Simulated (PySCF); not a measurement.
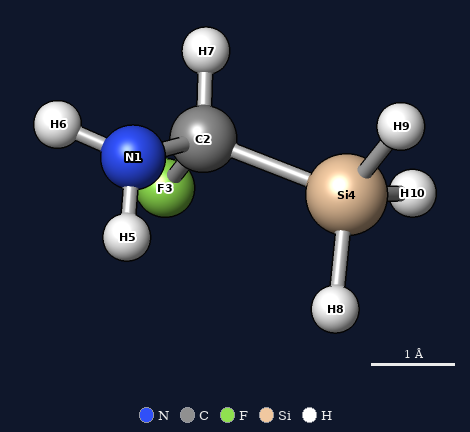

**Figure 1.** The structure (ball-and-stick view, seen at a tilt; atoms are numbered from 1 in the order of the input). Bond lengths as drawn: C–F 1.42 Å, C–H 1.09 Å, C–N 1.40 Å, C–Si 1.91 Å, H–N 1.01 Å and H–Si 1.48 to 1.49 Å.

# CH$_{6}$FNSi: single-point calculation

- system: CH$_{6}$FNSi, SMILES NC(F)[SiH3]
- method: M06-2X/cc-pVDZ, RKS (PySCF 2.14.0)

The geometry comes from this level: PBE0-D4/def2-TZVP.

Log
```
PySCF version 2.14.0

[INPUT] num. atoms = 10
[INPUT] num. electrons = 42
[INPUT] charge = 0
[INPUT] spin (= nelec alpha-beta = 2S) = 0
[INPUT] symmetry False subgroup None
[INPUT] Mole.unit = angstrom
[INPUT] Symbol           X                Y                Z      unit          X                Y                Z       unit  Magmom
[INPUT]  1 N     -0.709300000000   1.106200000000  -0.683700000000 AA   -1.340382740154   2.090415038994  -1.292005751365 Bohr   0.0
[INPUT]  2 C      0.455500000000   0.478500000000  -0.215300000000 AA    0.860770249739   0.904233950604  -0.406858034619 Bohr   0.0
[INPUT]  3 F      1.309800000000   0.039200000000  -1.266300000000 AA    2.475163277955   0.074077264083  -2.392960191537 Bohr   0.0
[INPUT]  4 Si     0.043500000000  -1.040200000000   0.858700000000 AA    0.082203086419  -1.965693114773   1.622707823164 Bohr   0.0
[INPUT]  5 H     -1.314600000000   0.492200000000  -1.210300000000 AA   -2.484233963353   0.930123198511  -2.287135528561 Bohr   0.0
[INPUT]  6 H     -0.533600000000   1.953500000000  -1.206700000000 AA   -1.008357860068   3.691579984338  -2.280332514513 Bohr   0.0
[INPUT]  7 H      1.050900000000   1.206200000000   0.345400000000 AA    1.985913184305   2.279387651450   0.652711403425 Bohr   0.0
[INPUT]  8 H     -0.942300000000  -1.872100000000   0.117600000000 AA   -1.780688927178  -3.537756277798   0.222231792249 Bohr   0.0
[INPUT]  9 H     -0.551100000000  -0.588800000000   2.142400000000 AA   -1.041428067248  -1.112670742144   4.048549249268 Bohr   0.0
[INPUT] 10 H      1.274200000000  -1.825900000000   1.121100000000 AA    2.407889027921  -3.450450930843   2.118571958250 Bohr   0.0

nuclear repulsion = 174.175127344376
number of shells = 38
number of NR pGTOs = 161
number of NR cGTOs = 90
basis = cc-pvdz
ecp = {}

******** <class 'pyscf.dft.rks.RKS'> ********
method = RKS
initial guess = minao
damping factor = 0
level_shift factor = 0
DIIS = <class 'pyscf.scf.diis.CDIIS'>
diis_start_cycle = 1
diis_space = 8
diis_damp = 0
SCF conv_tol = 1e-10
SCF conv_tol_grad = None
SCF max_cycles = 50
direct_scf = True
direct_scf_tol = 1e-13
XC library pyscf.dft.libxc version 7.0.0
    S. Lehtola, C. Steigemann, M. J.T. Oliveira, and M. A.L. Marques.,  SoftwareX 7, 1–5 (2018)
XC functionals = m06-2x
    Y. Zhao and D. G. Truhlar.,  Theor. Chem. Acc. 120, 215 (2008)
    Y. Zhao and D. G. Truhlar.,  Theor. Chem. Acc. 120, 215 (2008)
radial grids:
    Treutler-Ahlrichs [JCP 102, 346 (1995); DOI:10.1063/1.469408] (M4) radial grids

becke partition: Becke, JCP 88, 2547 (1988); DOI:10.1063/1.454033
pruning grids: <function nwchem_prune>
grids dens level: 5
symmetrized grids: False
atomic radii adjust function: <function treutler_atomic_radii_adjust>
small_rho_cutoff = 0
Set gradient conv threshold to 1e-05
Initial guess from minao.
tot grids = 313768
init E= -485.922234218988
  HOMO = -0.312640616997079  LUMO = 0.0223027050874651  gap/eV = 9.11427
cycle= 1 E= -485.628555109278  delta_E= 0.294  |g|= 0.527  |ddm|= 2.52
  HOMO = -0.306613473938159  LUMO = 0.0530955094551793  gap/eV = 9.78818
cycle= 2 E= -485.625115184158  delta_E= 0.00344  |g|= 0.604  |ddm|= 0.764
  HOMO = -0.331992092381698  LUMO = 0.0659822660157241  gap/eV = 10.82943
cycle= 3 E= -485.684208487747  delta_E= -0.0591  |g|= 0.041  |ddm|= 0.396
  HOMO = -0.338590337261671  LUMO = 0.0676828030228735  gap/eV = 11.05526
cycle= 4 E= -485.684521171107  delta_E= -0.000313  |g|= 0.0246  |ddm|= 0.0443
  HOMO = -0.333770828633439  LUMO = 0.0683487230346094  gap/eV = 10.94223
cycle= 5 E= -485.684648247932  delta_E= -0.000127  |g|= 0.00536  |ddm|= 0.0215
  HOMO = -0.334470040581201  LUMO = 0.0683160066606714  gap/eV = 10.96037
cycle= 6 E= -485.68465553462  delta_E= -7.29e-06  |g|= 0.000855  |ddm|= 0.00542
  HOMO = -0.334590268193615  LUMO = 0.0683056110528453  gap/eV = 10.96336
cycle= 7 E= -485.684655755688  delta_E= -2.21e-07  |g|= 0.000419  |ddm|= 0.00141
  HOMO = -0.334541875108207  LUMO = 0.0683215795060743  gap/eV = 10.96247
cycle= 8 E= -485.684655802276  delta_E= -4.66e-08  |g|= 6.52e-05  |ddm|= 0.000425
  HOMO = -0.334541677461597  LUMO = 0.068320248092828  gap/eV = 10.96243
cycle= 9 E= -485.684655803676  delta_E= -1.4e-09  |g|= 1.02e-05  |ddm|= 0.000106
  HOMO = -0.334541002264293  LUMO = 0.0683206394948996  gap/eV = 10.96242
cycle= 10 E= -485.684655803727  delta_E= -5.12e-11  |g|= 2.02e-06  |ddm|= 1.94e-05
  HOMO = -0.334541169423734  LUMO = 0.0683205881433198  gap/eV = 10.96243
```

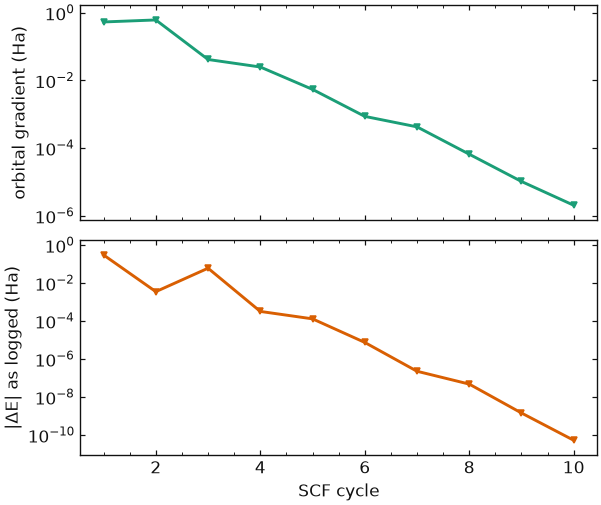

**Figure 2.** Convergence of the self-consistent field: orbital gradient and size of the energy change against the SCF cycle. The residual falls almost steadily, with no more than small rises.

```
Extra cycle  E= -485.684655803727  delta_E= 1.14e-13  |g|= 1.09e-06  |ddm|= 4.05e-06
converged SCF energy = -485.684655803727
total energy: -485.68465580 hartree
```

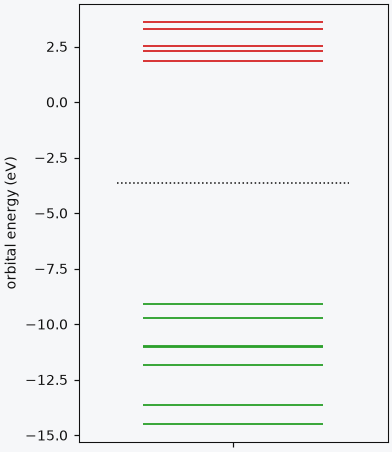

**Figure 3.** Orbital energies near the frontier; the dotted line parts filled from empty levels, and levels within 0.02 eV of each other stand side by side. Highest filled −9.10 eV, lowest empty 1.86 eV, 10.96 eV apart.

This output came from the following input.

Input file (input.py)
```python
from pyscf import gto, dft

system = gto.Mole()
system.atom = [
    ('N', (-0.709300, 1.106200, -0.683700)),
    ('C', (0.455500, 0.478500, -0.215300)),
    ('F', (1.309800, 0.039200, -1.266300)),
    ('Si', (0.043500, -1.040200, 0.858700)),
    ('H', (-1.314600, 0.492200, -1.210300)),
    ('H', (-0.533600, 1.953500, -1.206700)),
    ('H', (1.050900, 1.206200, 0.345400)),
    ('H', (-0.942300, -1.872100, 0.117600)),
    ('H', (-0.551100, -0.588800, 2.142400)),
    ('H', (1.274200, -1.825900, 1.121100)),
]
system.basis = 'cc-pvdz'
system.max_memory = 1860
system.verbose = 4
system.build()

mf = dft.RKS(system)
mf.xc = 'm06-2x'
mf.conv_tol = 1e-10
mf.grids.level = 5
mf.kernel()
if not mf.converged:
    mf = mf.newton().run(mf.mo_coeff, mf.mo_occ)

e_final = mf.e_tot
print(f'total energy: {e_final:.8f} hartree')
```

Launch command:
```bash
OMP_NUM_THREADS=1 python input.py
```

Key numbers

- outcome: converged
- total energy: −485.684656 hartree
- basis functions: 90
- HOMO: −9.10 eV
- LUMO: 1.86 eV
- dipole moment: 1.27 D
- hardware: 1 thread of Intel Xeon @ 2.70GHz, 189 GiB of memory available, shared host
- wall time: 34 s
- peak memory: 0.5 GiB
